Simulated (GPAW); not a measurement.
# Bands of NaHF₂ along high-symmetry lines

NaHF₂, trigonal, space group R3̄m (No. 166), with a = 3.474 Å and c = 13.750 Å. These bands were computed with LDA in GPAW (a plane-wave cutoff of 600 eV). Dots are the computed points. Zero is the top of the valence band.

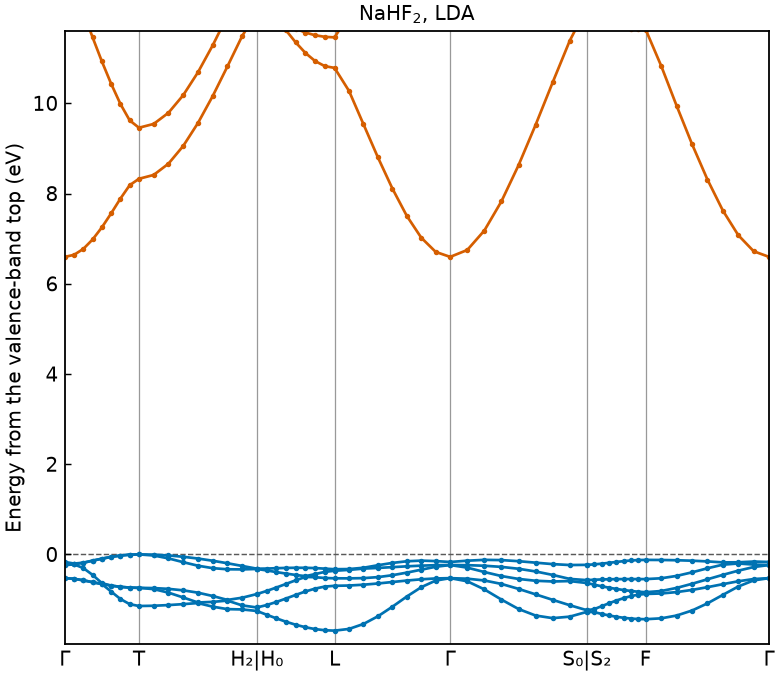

**Where on the path does the valence band peak?** At T.

**Where does the lowest empty state lie?** At Γ.

**Is the gap on this path direct, and how large is it?** Indirect, 6.60 eV; the smallest vertical gap is 6.76 eV.

LDA as a rule gives too small a gap, so the measured one is probably larger.

Measured cost of this study's runs, whether or not they are used above (GPAW, LDA, NaHF2, 4 atoms, cutoff 600 eV), all on 4 MPI ranks of Arm Neoverse V1, shared host:

| run | k-mesh | wall time |
| --- | --- | --- |
| SCF | 8×8×8 | 20 s |
| bands | – | 16 s |

Each time is that of one step. Some steps read the files of earlier runs, which need not all be listed here.
